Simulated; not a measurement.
# V_O (−1) in a 96-atom cell of SiO2 (P4_2/mnm), part 2 of 2

One charge state (−1) of a vacancy in SiO2 (P4_2/mnm), run in a cell of 96 host atoms with 1 O taken out.

Plane-wave PAW DFT, r2SCAN and PBEsol; relaxation and single points of a defect supercell at fixed charge in a uniform background.

So far. Step 2 (Relaxation, r2SCAN): Among the atoms that came to bonding distance: Si74–Si84 2.39 Å (from 2.67).

## (3) Levels and charges at this geometry

Level of this step: plane-wave PAW DFT, r2SCAN; single point of a charged defect supercell on the structure relaxed with r2SCAN; PAW set soft_1.

Defect states can disperse in a cell of this size, so the energy is taken again at a 2×2×2 shifted mesh, on the relaxed structure. This run also reports how far each state near the gap is spread, and the spin density at the nuclei.

The sampling is now a 2×2×2 shifted mesh.

Contents of qm1_M1.point/input.yaml:

```yaml
crystal:
  checkpoint: "../qm1_M1.relax.run"
  host: checkpoint
total_charge: -1
basis:
  ecutwfc: 500
  xc_grid: 2
hamiltonian:
  xc: r2scan
  pseudopotentials: { kind: paw, paw: { folder: soft_1 } }
kpoints:
  mp_grid: { grid: [2, 2, 2], shift: [0.5, 0.5, 0.5] }
magnetization:
  spin_polarized: true
  initial_magnetization: 1
  spin_locking: { lock_magnetization: hard }
scf:
  occupations: { method: fermi_dirac, width: 0.01 }
  max_iter: 60
output:
  forces: true
  eigenvalues: true
  charged_corrections:
    epsilon: [3.41, 3.41, 3.58]
    static_epsilon: [11.6, 11.6, 9.01]
    defect_position: [0.528052, 0.721948, 0.375]
  eigenstates: { localisation: true }
  populations: true
  efg: {}
checkpoint:
  read: "../qm1_M1.relax.run"
  write: "../qm1_M1.point.run"
  compress: false
  write_wavefunctions: false
  write_every: 100000
```

Run with:

```console
> dft run input.yaml --threads 8 --pin off --max-ram 22609MiB --backend cpu --events-out ev --progress --plain --runs-dir out
```

Numbers of over 12 decimals in the logs are rounded to 6 here.

The program printed:

```text
[...]
crystal.checkpoint: the structure is that of <dir>, a `relax` run, at its step 9: its result, under r2scan at a charge of -1 e; 95 atoms read, 0 with a starting moment; crystal.structure_sha256 for this input is
[...]
Crystal: 95 atoms, lattice volume = 747.688 Å³
Basis set: ecut = 500 eV, 18959 PW (Γ), exchange–correlation on 150×150×180 points (8 copies of the dense FFT grid, shifted against one another)
Bands: 349, of which v1, the nominal top of the filled ones, is band 254 counted from 1 (253 counted from 0)
Symmetry: 1 space group operations
[...]
k-points: 4 of 8 (time reversal used)
[...]
Stability of the state it starts from, as read at its close in the collinear treatment: not read, because the mixer in use, unlike msr1, does not test its closes by its own steps (another_mixer); its run was given moments
Starting moments: Σ|m| = 1 μB on 95 of 95 sites; this step starts from the density that it was given
[...]
SCF iter   8: F=-56361.423989 eV  HF=-56361.423989 eV  |F-HF|=8.88e-10  |Δ(HF+E_count)|=   1.76e-8  Δρ=6.21e-7 (↑6.21e-7 ↓6.13e-7)  dr2=5.97e-9  dr2_τ=1.31e-10  dr2_m=6.22e-11  M=1.000 μB ∫|m|=1.129 μB  ethr=9.82e-12  ⟨swp⟩=3.9  Hψ=6374  notcnv=0
SCF 1 converged in 8 iterations: F = -56361.423989 eV  dr2 = 5.97e-9
[...]
this state was not tested for a lower state beside it, because the mixer in use, unlike msr1, does not test its closes by its own steps (another_mixer; see scf.mixing.algorithm and scf.lower_state_search)
SCF converged after 8 iterations
Magnetization: 1.0000 μB (254.0000 up, 253.0000 down)
Absolute magnetization: 1.1297 μB (∫|ρ↑−ρ↓|, with the PAW one-centre terms)
[...]
Per-site moments (μB) at R_I (Å): [(-0.000127747, 0.725081), (1.7376028099530912e-5, 0.721305), (9.165129874025235e-7, 0.727272), [... 92 left out ...]
Free energy (F): -56361.423989 eV
[...]
Internal energy: -56361.423989 eV  (E = F + TS)
E sigma→0 (E₀):  -56361.423989 eV
Fermi energy:    15.522666 (↑ 15.523212, ↓ 13.820668) eV
[...]
--- Forces (eV/Å), atoms counted from 1 ---
  atom   1  Si    -0.00081616    -0.00026020     0.00060636
  atom   2  Si     0.00028699    -0.00337991    -0.00050445
  [... 25 atoms left out ...]
  atom  28  Si     0.02175345    -0.02248956    -0.00097218
  [... 1 atom left out ...]
  atom  30  O     -0.02130844    -0.01154179     0.01001557
  [... 22 atoms left out ...]
  atom  53  O      0.01244455    -0.00013882    -0.01360236
  [... 20 atoms left out ...]
  atom  74  Si     0.00612937     0.00143049    -0.00367533
  [... 3 atoms left out ...]
  atom  78  O     -0.03202114    -0.02149150    -0.00219315
  atom  79  O      0.02337110     0.02400770     0.00039091
  atom  80  O     -0.00446550     0.00363292     0.00331845
  [... 1 atom left out ...]
  atom  82  O     -0.00084949     0.00818769     0.00167476
  [... 1 atom left out ...]
  atom  84  Si    -0.00097623    -0.00131466     0.00051552
  [... 3 atoms left out ...]
  atom  88  O     -0.00323008     0.00119384    -0.00078953
  [... 7 atoms left out ...]
  max |Σ_I F_I| component: 4.90e-3 eV/Å
--- PAW observables at the nuclei: V_zz in 10²¹ V/m², potentials from the cell's mean, atoms counted from 1 ---
  [... 54 lines on atoms farther from the defect left out ...]
  atom  28  Si V_zz =    -4.335921   η = 0.1635   by run symmetry: allowed
            electrostatic potential = -1361.760930 V   contact ρ = 12853.170124 e/Å³   contact ρ_s (e/Å³): all electrons +13.997013, valence +13.898446
  [... 2 lines on atoms farther from the defect left out ...]
  atom  30  O  V_zz =   -10.557605   η = 0.3881   by run symmetry: allowed
[...]
atom  53  O  V_zz =   -10.556991   η = 0.3881   by run symmetry: allowed
[...]
atom  74  Si V_zz =    -4.275203   η = 0.3234   by run symmetry: allowed
[...]
atom  78  O  V_zz =   -10.901024   η = 0.1720   by run symmetry: allowed
[...]
atom  79  O  V_zz =   -10.903508   η = 0.1731   by run symmetry: allowed
[...]
atom  80  O  V_zz =   -10.908081   η = 0.1730   by run symmetry: allowed
[...]
atom  82  O  V_zz =    -9.339605   η = 0.3742   by run symmetry: allowed
[...]
atom  84  Si V_zz =    -4.270164   η = 0.3206   by run symmetry: allowed
[...]
atom  88  O  V_zz =   -10.910927   η = 0.1744   by run symmetry: allowed
[...]
F Makov-Payne    = n/a  (the rows are of the electrons' constant alone; dft place-levels tells what screens the charge)
[...]
--- Band table (eV; the first three rows and the last of 8) ---
[...]
[... further k-points left out ...]
--- Löwdin populations: 95 sites ---
  site symbol       q [e]    m [muB]
     0     Si      2.3567    -0.0003
     1     Si      2.3476     0.0015
  [... 25 atoms left out ...]
    27     Si      2.8103     0.5891
  [... 1 atom left out ...]
    29      O      6.7400     0.0451
  [... 22 atoms left out ...]
    52      O      6.7400     0.0449
  [... 20 atoms left out ...]
    73     Si      2.7071     0.0411
  [... 3 atoms left out ...]
    77      O      6.7320     0.0022
    78      O      6.7319     0.0021
    79      O      6.7320     0.0022
  [... 1 atom left out ...]
    81      O      6.7564     0.0416
  [... 1 atom left out ...]
    83     Si      2.7080     0.0392
  [... 3 atoms left out ...]
    87      O      6.7319     0.0021
  [... 7 atoms left out ...]
  spilling = 0.012073 (of n_electrons = 507.000000)
```

Wall time 3.4 min (8 threads of Arm Neoverse V2, shared host); peak memory 11 GiB; 23 min of CPU time.

Under r2SCAN at a 2×2×2 shifted mesh the largest force component on this structure is 0.03 eV/Å.

From eigenstates.tsv, first k-point; energies on the run's zero. The participation number counts the atoms that a state is spread over, of 95; bands count from 0.

```tsv
spin	band	energy (eV)	occupation	participation	largest share on	share
down	247	9.001	1.00	40.5	O82	0.07
down	248	9.079	1.00	48.8	O81	0.04
down	249	9.163	1.00	40.7	O82	0.07
down	250	9.307	1.00	57.6	O82	0.04
down	251	9.832	1.00	63.4	O82	0.02
down	252	11.143	1.00	7.2	Si84	0.24
down	253	16.438	0.00	9.4	Si74	0.22
down	254	16.665	0.00	6.1	Si28	0.36
down	255	17.002	0.00	79.5	Si84	0.03
down	256	18.012	0.00	76.4	Si4	0.03
down	257	18.268	0.00	64.6	Si4	0.04
up	248	9.073	1.00	49.0	O81	0.04
up	249	9.143	1.00	44.4	O82	0.06
up	250	9.297	1.00	57.5	O82	0.04
up	251	9.823	1.00	63.5	O24	0.02
up	252	10.721	1.00	8.9	Si84	0.20
up	253	14.634	1.00	5.3	Si28	0.39
up	254	16.416	0.00	8.9	Si84	0.22
up	255	16.989	0.00	80.4	Si84	0.03
up	256	17.998	0.00	76.3	Si4	0.03
up	257	18.220	0.00	57.6	Si84	0.04
up	258	18.332	0.00	62.4	Si14	0.04
```

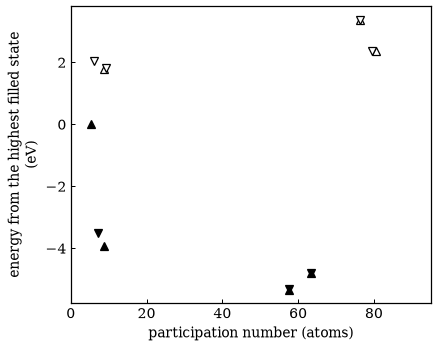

States next to the filling edge at the first k-point: energy against spread. Filled marks are occupied, open marks empty; triangles up and down are the spins.

Under r2SCAN at the first k-point of a 2×2×2 shifted mesh, the highest filled state is spin up, spread over 5 of 95 atoms, and the lowest empty one, 1.78 eV above it, is spin up, spread over 9 of 95 atoms.

Valence electrons by atom (Löwdin), nearest atoms first, with the excess over far atoms of the same element, which can also hold differences between inequivalent host sites (the log counts sites from 0):

```tsv
atom	distance from the centre (Å)	electrons	excess
Si84	1.65	2.708	0.360
Si74	1.65	2.707	0.359
Si28	1.80	2.810	0.462
O82	2.47	6.756	0.018
O80	2.52	6.732	-0.007
O79	2.52	6.732	-0.007
O88	2.52	6.732	-0.007
O78	2.52	6.732	-0.007
```

The largest moments in the atoms' spheres: Si28 0.17, O30 0.05, O44 0.05, O55 0.05, O53 0.05, O82 0.04 μB.

Isotropic hyperfine couplings from the contact spin densities (Fermi contact term with core polarisation, no dipolar part), the largest:

```tsv
atom	isotope	distance from the centre (Å)	contact spin density (e/Å³)	A (MHz)
Si28	29Si	1.80	14.0	-1843.3
Si74	29Si	1.65	1.93	-253.9
Si84	29Si	1.65	1.87	-246.8
O82	17O	2.47	1.37	-123.3
O44	17O	2.60	0.883	-79.4
O30	17O	2.60	0.882	-79.2
O53	17O	2.60	0.881	-79.1
O55	17O	2.60	0.880	-79.1
Si52	29Si	4.18	0.591	-77.9
O80	17O	2.52	0.114	-10.3
```

## (4) Single point, PBEsol

PBEsol on the same structure is run to see how far the result rests on the functional, though not on the errors that semilocal functionals share; the sampling changes too, to one point at (¼, ¼, ¼), so differences hold both changes.

The sampling is now one point at (¼, ¼, ¼).

Contents of qm1_M1.pbesol/input.yaml:

```yaml
crystal:
  checkpoint: "../qm1_M1.relax.run"
  host: checkpoint
total_charge: -1
basis:
  ecutwfc: 420
  xc_grid: 2
hamiltonian:
  xc: pbesol
  pseudopotentials: { kind: paw, paw: { folder: soft_1 }, xc_functional: pbe }
kpoints:
  mp_grid: { grid: [1, 1, 1], shift: [0.25, 0.25, 0.25] }
magnetization:
  spin_polarized: true
  initial_magnetization: 1
  spin_locking: { lock_magnetization: hard }
scf:
  occupations: { method: fermi_dirac, width: 0.01 }
  max_iter: 60
output:
  forces: true
  eigenvalues: true
  charged_corrections:
    epsilon: [3.41, 3.41, 3.58]
    static_epsilon: [11.6, 11.6, 9.01]
    defect_position: [0.528052, 0.721948, 0.375]
checkpoint:
  write: "../qm1_M1.pbesol.run"
  compress: false
  write_wavefunctions: false
  write_every: 100000
```

The program printed:

```text
[...]
Crystal: 95 atoms, lattice volume = 747.688 Å³
Basis set: ecut = 420 eV, 14657 PW (Γ), exchange–correlation on 144×144×160 points (8 copies of the dense FFT grid, shifted against one another)
Bands: 349, of which v1, the nominal top of the filled ones, is band 254 counted from 1 (253 counted from 0)
Symmetry: 1 space group operations
[...]
k-points: 1
[...]
Starting moments: Σ|m| = 1 μB on 1 of 95 sites
[...]
SCF iter   1: F=—  HF=-55332.865044 eV  |F-HF|=—  |Δ(HF+E_count)|=         —  Δρ=6.55e-2 (↑6.55e-2 ↓6.45e-2)  dr2=1.03e2  dr2_m=1.21e-1  M=1.000 μB ∫|m|=1.040 μB  β_m=0.30  ethr=3.10e-3  ⟨swp⟩=7.5  Hψ=3555  notcnv=0  defer=53
[...]
--- Forces (eV/Å), atoms counted from 1 ---
  atom   1  Si     0.00520331    -0.00477406     0.01658364
  atom   2  Si    -0.00320376     0.00338256    -0.00752939
  [... 25 atoms left out ...]
  atom  28  Si    -0.24473353     0.24397842    -0.00172102
  [... 1 atom left out ...]
  atom  30  O     -0.02996671    -0.04477131    -0.02360880
  [... 22 atoms left out ...]
  atom  53  O     -0.03644026    -0.04237375     0.02420222
  [... 20 atoms left out ...]
  atom  74  Si     0.11095971    -0.10606519     0.10048922
  [... 3 atoms left out ...]
  atom  78  O     -0.05900270    -0.06462990    -0.00267209
  atom  79  O      0.06656096     0.05214447     0.00073348
  atom  80  O      0.06875973     0.05780651    -0.00015606
  [... 1 atom left out ...]
  atom  82  O      0.07114398    -0.06487399     0.00038963
  [... 1 atom left out ...]
  atom  84  Si     0.10663323    -0.10580483    -0.10488323
  [... 3 atoms left out ...]
  atom  88  O     -0.05846078    -0.07250155     0.00192345
  [... 7 atoms left out ...]
  max |Σ_I F_I| component: 9.28e-6 eV/Å
[...]
--- Band table (eV) ---
[...]
[key lines of the parts left out:]
SCF converged after 10 iterations
Magnetization: 1.0000 μB (254.0000 up, 253.0000 down)
Free energy (F): -55305.245138 eV
Fermi energy:    15.290815 (↑ 15.313527, ↓ 13.501444) eV
```

It took 29 s on 8 threads; peak memory 2.9 GiB.

Under PBEsol at one point at (¼, ¼, ¼) the largest force component on this structure is 0.24 eV/Å, so it isn't at rest in these settings. Filled and empty levels lie 1.04 eV apart, against 1.78 eV under r2SCAN at the same k-points.

The largest moments in the atoms' spheres: Si28 0.16, O44 0.05, O53 0.04, O30 0.04, O55 0.04, O82 0.04 μB.

From the caveats of place-levels on the r2SCAN run of this state at a 2×2×2 shifted mesh, each cut to its opening words:

- charge −1 (1 μB): flagged: stability check not made

## (5) Summary of results

```
charge                                                                 : −1
total moment                                                           : 1.00 μB, locked in the input
energy gained in the first finished relaxation of this state as set up : 4.25 eV, from the randomly displaced start
largest displacement from the ideal sites (r2SCAN)                     : 0.17 Å
atoms nearest to the centre (r2SCAN)                                   : Si 1.65, Si 1.65, Si 1.80, O 2.47, O 2.52, O 2.52, O 2.52, O 2.52 Å
correction by place-levels, image charge and alignment (r2SCAN)        : 0.30 eV
highest filled state at the first k-point                              : spin up, spread over 5 of 95 atoms
lowest empty state at the first k-point                                : 1.78 eV above it, spin up, spread over 9 of 95 atoms
largest contact hyperfine coupling                                     : -1843 MHz (29Si, Si28)
```

What this shows: At charge −1 the cell relaxes by 4.25 eV from its start (a figure that depends in part on that start) in its first finished relaxation; after the last one (r2SCAN) atoms stand up to 0.17 Å from the ideal sites; at the first k-point the highest filled state is spread over 5 of 95 atoms and the lowest empty one lies 1.78 eV above it. place-levels (r2SCAN) holds charge −1 at 1 μB, and puts (0/−1) at 5.43 eV above the valence top, with a gap of 6.53 eV. The energy fell by 4.250 eV from the randomly displaced start; against the sites as typed, O82 ends farthest off, by 0.17 Å, once the mean shift is taken out. Against a neutral run at the same places, place-levels reads the difference in charge as narrow (1.01 Å where it is widest against the cell, wide from 1.37 Å); the carrier so read can be that of either run. Keep in mind: r2SCAN makes the gap too small and tends to spread out bound carriers.

[Logs are printed without paths, hosts, clocks, repeated set-up lines and the standing remarks that a program may print on its own settings, such as how far it seeks lower states.]

[Hosts, paths, dates, database ids (printed as entryN), source tags and the programs' standing remarks are cut or masked in the printed files.]

[A defect's name tells the site on which it was built; relaxed atoms can leave that site.]

[For some hosts the program warned that the k-mesh of the response run may be too coarse for force constants and the static dielectric constant; such warnings are not shown here.]
